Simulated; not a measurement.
ScB₂ (charge +0.2): single-point calculation

ScB₂ (3 atoms in the cell, total charge +0.2), computed with DFT LDA, scalar-relativistic, plane waves, PAW, no spin polarisation.

The structure derives from an entry of the Crystallography Open Database. Figures and captions count atoms from 1; the log counts them from 0 in places.

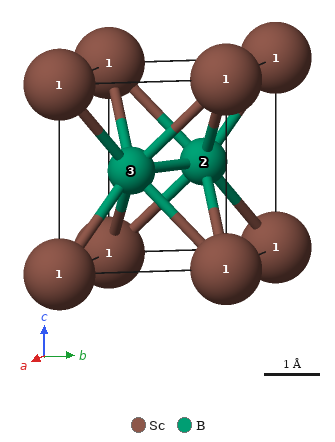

Figure 1. The structure (ball-and-stick view of the cell of the calculation, seen slightly off an axis; atoms are numbered from 1 in the order of the input). Near neighbours in the crystal (not all of them lie inside the picture): Sc has 12 B at 2.53 Å; B has 3 B at 1.82 Å and 6 Sc at 2.53 Å.

### The input
```yaml
crystal:
  lattice:
    - [3.15, 0.0, 0.0]
    - [-1.575, 2.7279800219, 0.0]
    - [0.0, 0.0, 3.52]
  atoms:
    - { symbol: Sc, position: [0.0, 0.0, 0.0] }
    - { symbol: B, position: [0.3333333333, 0.6666666667, 0.5] }
    - { symbol: B, position: [0.6666666667, 0.3333333333, 0.5] }
total_charge: 0.2
basis:
  ecutwfc: 420
  fft_grid_basis: typed
kpoints:
  mp_grid: { grid: [12, 12, 10] }
hamiltonian:
  xc: lda
scf:
  occupations: { method: gaussian, width: 0.05 }
output:
  forces: true
  stress: true
  eigenvalues: true
  bader: true
  write_density: true
  volumetric_format: npy
```

Run on 2 threads of Intel Xeon (Sapphire Rapids), 64 GiB of memory available, shared host.

Run as:
```bash
dft run input.yaml --threads 2 --pin off --max-ram 5120MiB --backend cpu --events-out ev --progress --plain --runs-dir out
```

### Log
```
Engine: dft, x86_64-unknown-linux-gnu
Pseudopotentials: kind: paw
Pseudopotential: Sc, paw, valence charge 11, recommended cutoff 420 eV (normal), Sc.paw
Pseudopotential: B, paw, valence charge 3, recommended cutoff 420 eV (normal), B.paw
Functional definition: SPW92
  exchange = slater_x
  correlation = pw_c
Crystal: 3 atoms, lattice volume = 30.248 Å³
Basis set: ecut = 420 eV, 563 PW (Γ)
Bands: 13, of which v1, the nominal top of the filled ones, is band 8 counted from 1 (7 counted from 0)
Symmetry: 24 space group operations
Space group: P6/mmm (ITA 191), of the structure as read, at distance tolerance 3.1e-5 Å
k-points: 114 of 1440
Non-local potential: Sc, projectors of the file, l = 0: 3, l = 1: 2, l = 2: 3, l = 3: 1
Non-local potential: B, projectors of the file, l = 0: 2, l = 1: 2, l = 2: 1
PAW form: soft (Blöchl's): semilocal exchange-correlation on the pseudo side does not see the compensation charge
PAW frozen core: Sc, regenerated for the run's functional, and the local potential with it (the file was generated under x = pbe(κ = 0.804, μ = 0.2195149727645171), c = pbe(β = 0.06672455060314922))
PAW frozen core: B, regenerated for the run's functional, and the local potential with it (the file was generated under x = pbe(κ = 0.804, μ = 0.2195149727645171), c = pbe(β = 0.06672455060314922))
PAW one-centre angular grid: Sc, 590 points (default); XC on 64 Gauss nodes
PAW one-centre angular grid: B, 110 points (default); XC on 64 Gauss nodes
Initial density: superposition of atomic densities (neutral atoms scaled as one to the charged cell's electrons: chi_scale 0, normalization atom), corrected by the library's trained network
Initial wavefunctions: pseudopotential atomic-orbital guess
Functional: x = slater, c = lda
SCF iter   1: F=—  HF=-2393.661755 eV  |F-HF|=—  |Δ(HF+E_count)|=         —  Δρ=2.20e-2  dr2=2.02e-1  ethr=1.77e-3  ⟨swp⟩=4.3  Hψ=7146  notcnv=0
preconditioner: auto → none  [metal: Δε(μ)=0.018 eV  Ē_g=7.768 eV  σ=0.050 eV  W_gap=0.20  n_scr=8 (ndim 8)  ℏωp=20.0 eV  f_vac=0.000  D(μ)=1.79/eV (n_scr^D=20)  sad-step TF]
SCF iter   2: F=—  HF=-2393.630625 eV  |F-HF|=—  |Δ(HF+E_count)|=   3.11e-2  Δρ=1.37e-2  dr2=9.15e-2  ethr=1.20e-3  ⟨swp⟩=2.0  Hψ=2843  notcnv=0  defer=55
SCF iter   3: F=—  HF=-2393.606472 eV  |F-HF|=—  |Δ(HF+E_count)|=   2.42e-2  Δρ=1.62e-3  dr2=9.18e-4  ethr=5.45e-4  ⟨swp⟩=2.7  Hψ=2545  notcnv=0  defer=55
SCF iter   4: F=—  HF=-2393.606134 eV  |F-HF|=—  |Δ(HF+E_count)|=   3.38e-4  Δρ=3.03e-4  dr2=2.62e-5  ethr=5.47e-6  ⟨swp⟩=2.0  Hψ=2257  notcnv=0  defer=55
SCF iter   5: F=—  HF=-2393.606129 eV  |F-HF|=—  |Δ(HF+E_count)|=   4.69e-6  Δρ=3.86e-5  dr2=3.72e-7  ethr=1.56e-7  ⟨swp⟩=2.4  Hψ=1931  notcnv=0  defer=55
SCF iter   6: F=-2393.606129 eV  HF=-2393.606129 eV  |F-HF|=2.77e-9  |Δ(HF+E_count)|=   6.08e-8  Δρ=4.62e-6  dr2=2.36e-9  ethr=5.95e-10  ⟨swp⟩=6.3  Hψ=6245  notcnv=0
SCF 1 converged in 6 iterations: F = -2393.606129 eV  dr2 = 2.36e-9
  greatest PAW one-centre occupation: 0.998 electrons in one spin orbital (limit 2), on the Sc atom at site 0 (counted from 0), in its partial waves of l = 0
SCF converged after 6 iterations
Free energy (F): -2393.606129 eV
Harris-Foulkes:  -2393.606129 eV  (|F-HF|=2.77e-9)
Internal energy: -2393.604231 eV  (E = F + TS)
E sigma→0 (E₀):  -2393.605180 eV
Entropy (-TS):   -0.001899 eV (-0.633 meV/atom)
Fermi energy:    11.608312 eV
--- Per-component energies (eV) ---
  E_band       = -96.551711
  E_kinetic    = 357.650426
  E_local      = -740.895034  (includes V_loc(G=0)·N_el)
  E_nonlocal   = 107.309413
  E_hartree    = 253.257444
  E_xc         = -167.262296
  E_vxc        = -204.947262  (∫ρ·V_xc dr)
  E_paw        = -1054.243827  (= ΣΔE_a)
  E_vpaw       = -122.184219  (= ΣTr[D̂ρ^β])
  E_aug_tail   = -0.000001  (compensation charges beyond the density's cutoff)
  E_ewald      = -1149.816947
  E_core_change = 0.396591  (= ΣΔE_core)
  E_smearing   = -0.001899  (= −TS)
  E_closure    = 0.000000  (closes the sum)
  E_deformation_potential = 4.538401  (in the stress; not in F)
  Σ components = -2393.606129   (vs F -2393.606129, Δ=0.00e0)
--- Forces (eV/Å), atoms counted from 1 ---
  atom   1  Sc    -0.00000000    -0.00000000     0.00000000
  atom   2  B      0.00000000     0.00000000    -0.00000000
  atom   3  B      0.00000000    -0.00000000     0.00000000
  max |Σ_I F_I| component: 1.48e-16 eV/Å
--- Stress (GPa, compression-positive) ---
        0.479780      -0.000000      -0.000000
       -0.000000       0.479780       0.000000
       -0.000000       0.000000       1.252329
  P = ⅓ Tr σ = 0.7373 GPa (7.373 kbar)
--- Band table (eV; the first three rows and the last of 114) ---
  k-point 0: bands = ["-36.1253", "-15.1168", "-14.8240", "-14.8240", "0.4179", "10.3025", "10.9180", "10.9180", "11.3382", "15.7383", "15.7383", "16.5192", "16.5192"]
  k-point 1: bands = ["-36.1242", "-15.1347", "-14.8228", "-14.8228", "0.5296", "9.4921", "11.0012", "11.0012", "12.0810", "15.3859", "15.3859", "16.3234", "16.3234"]
  k-point 2: bands = ["-36.1214", "-15.1813", "-14.8196", "-14.8196", "0.8450", "8.3282", "11.2443", "11.2443", "13.0684", "14.7537", "14.7537", "15.8005", "15.8005"]
  k-point 113: bands = ["-36.0356", "-15.1579", "-15.1497", "-15.1497", "4.9044", "4.9044", "7.7090", "10.3033", "10.3033", "16.1631", "17.5170", "17.5170", "17.9116"]
--- Bader charges: 3 sites ---
  site symbol  charge [e]  shift [e]
     0     Sc      1.5351     0.0001
     1      B     -0.6679     0.0001
     2      B     -0.6672     0.0001
  estimated error of the sums over rays = 4.9e-4 e
```

### Key numbers

| quantity | value |
| --- | --- |
| outcome | converged |
| space group (tolerance 0.01 Å) | P6/mmm (191) |
| electrons treated | 16.800 |
| free energy | −2393.6061 eV |
| Fermi energy | 11.608 eV |
| gap on the k-point mesh | none (metallic) |
| pressure | 0.74 GPa |
| largest force (length of the vector) | under 0.001 eV/Å |
| wall time | 10 s (CPU time 20 s) |
| peak memory | 0.39 GiB |
